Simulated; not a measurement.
## Single-point calculation, with input and output: C7H17InO (charge +1)

C7H17InO (InEt2(OiPr)), charge +1, multiplicity 2, computed with UKS PBE0-D4/def2-TZVP.

The geometry comes from this level: PBE0-D4/def2-SVP.

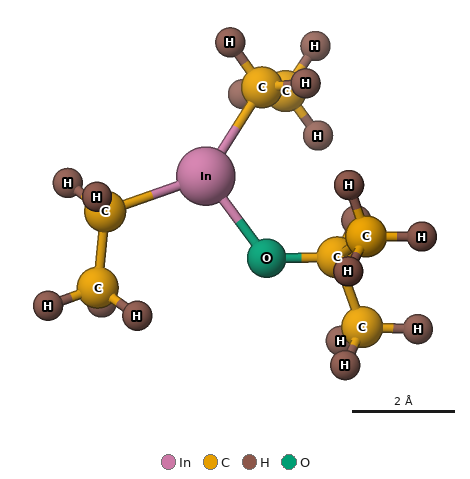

The structure as given in the input (ball-and-stick view, seen at a tilt). Sticks mark near contacts.

### Key numbers

| quantity | value |
| --- | --- |
| outcome | converged |
| total energy | −14741.9268 eV |
| mean-field energy | −14741.4605 eV |
| dispersion energy | −0.4663 eV |
| ⟨S²⟩ | 0.765 |
| SCF solution under orbital rotations | stable |
| HOMO (either spin) | −11.24 eV |
| LUMO (either spin) | −9.87 eV |
| hardware | 4 threads of Arm Neoverse V1, 23 GiB of memory available, shared host |
| wall time | 3.7 min (CPU time 15 min) |
| peak memory | 2.4 GiB |

### The input
```yaml
crystal:
  periodic: [false, false, false]
  atoms:
    - {symbol: In, position_ang: [0.850131, 0.957054, 0.231659]}
    - {symbol: C, position_ang: [2.959806, 0.651957, 0.596693]}
    - {symbol: C, position_ang: [3.279214, -0.782682, 0.997233]}
    - {symbol: H, position_ang: [3.308481, 1.379663, 1.346609]}
    - {symbol: H, position_ang: [3.461371, 0.922064, -0.348731]}
    - {symbol: H, position_ang: [4.367930, -0.950764, 1.065325]}
    - {symbol: H, position_ang: [2.850627, -1.038599, 1.978945]}
    - {symbol: H, position_ang: [2.869701, -1.507302, 0.277740]}
    - {symbol: C, position_ang: [-0.699953, 2.478541, 0.204361]}
    - {symbol: C, position_ang: [-1.667812, 2.377093, 1.379608]}
    - {symbol: H, position_ang: [-1.232389, 2.352019, -0.753071]}
    - {symbol: H, position_ang: [-0.215762, 3.467468, 0.172293]}
    - {symbol: H, position_ang: [-2.460743, 3.142526, 1.317850]}
    - {symbol: H, position_ang: [-2.171732, 1.397724, 1.418361]}
    - {symbol: H, position_ang: [-1.163524, 2.520231, 2.349428]}
    - {symbol: O, position_ang: [0.118262, -0.881617, -0.223946]}
    - {symbol: C, position_ang: [-1.165095, -1.144422, -0.704735]}
    - {symbol: C, position_ang: [-1.539392, -2.573653, -0.339140]}
    - {symbol: C, position_ang: [-1.234581, -0.915766, -2.210970]}
    - {symbol: H, position_ang: [-1.919578, -0.471586, -0.234197]}
    - {symbol: H, position_ang: [-0.826382, -3.274711, -0.801695]}
    - {symbol: H, position_ang: [-2.556099, -2.831856, -0.675805]}
    - {symbol: H, position_ang: [-1.485250, -2.710548, 0.751166]}
    - {symbol: H, position_ang: [-0.997475, 0.132995, -2.455950]}
    - {symbol: H, position_ang: [-0.496369, -1.556023, -2.720092]}
    - {symbol: H, position_ang: [-2.233370, -1.139816, -2.618950]}
basis:
  gaussian: {orbitals: def2-TZVP}
total_charge: 1
magnetization: {spin_polarized: true, initial_magnetization: 1}
hamiltonian: {xc: pbe0, dispersion: d4}
scf: {omitted_lower_state_checks: [starts]}
output: {orbitals: {seedname: orbitals}}
```

Launched with:
```bash
dft run in.yaml --threads 4 --pin off --events-out ev --progress --plain --max-ram 6963MiB
```

### What the program printed
```
Functional definition: PBE0
  name "PBE0"
  cite "Adamo & Barone, J. Chem. Phys. 110, 6158 (1999) doi:10.1063/1.478522"
  cite "Perdew, Burke & Ernzerhof, Phys. Rev. Lett. 77, 3865 (1996) doi:10.1103/PhysRevLett.77.3865"
  parent pbe
  parameter a = 0.25
  parameter kappa = 0.804
  parameter beta = 0.06672455060314922
  exchange = (1 - a)*pbe_x(kappa = kappa, mu = beta*pi^2/3) + a*exact_x
  correlation = pbe_c(beta = beta)
these checks for a lower state are left out or cut short: starts
2640 factors; their error is unknown
mean field evaluation 1: about -14709.4393 eV, gradient 8.4e1 eV
mean field evaluation 2: about -14558.2841 eV, gradient 1.7e2 eV
mean field evaluation 4: about -14740.0707 eV, gradient 1.4e1 eV
mean field evaluation 8: about -14741.3419 eV, gradient 3.6e0 eV
mean field evaluation 16: about -14741.4574 eV, gradient 6.1e-2 eV
mean field evaluation 32: about -14741.4605 eV, gradient 6.1e-3 eV
mean field -14741.46048752 eV, -541.7386807957 hartree, gradient 9.5e-6 eV, S^2 0.765203; 0 other end points of the search recorded, 0 dependent functions left out
reference -14741.46053486 eV, -541.7386825352 hartree; 44, 43 occupied and 356, 357 virtual orbitals, 2640 factors
Total energy: -14741.92681447 eV, -541.7558179951 hartree
Checks for a lower state left out: starts
```

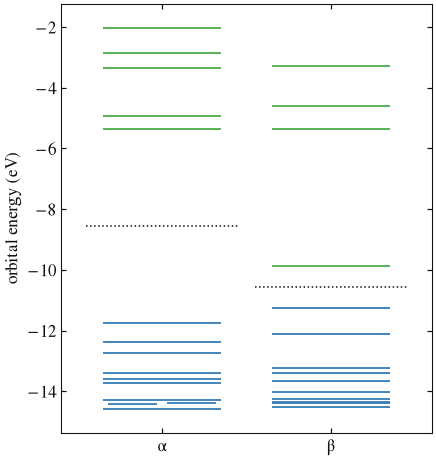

Orbital energies near the frontier for α and β spins; the dotted line parts filled from empty levels, and levels within 0.02 eV of each other stand side by side. α: highest filled −11.76 eV, lowest empty −5.35 eV, 6.41 eV apart; β: highest filled −11.24 eV, lowest empty −9.87 eV, 1.37 eV apart.
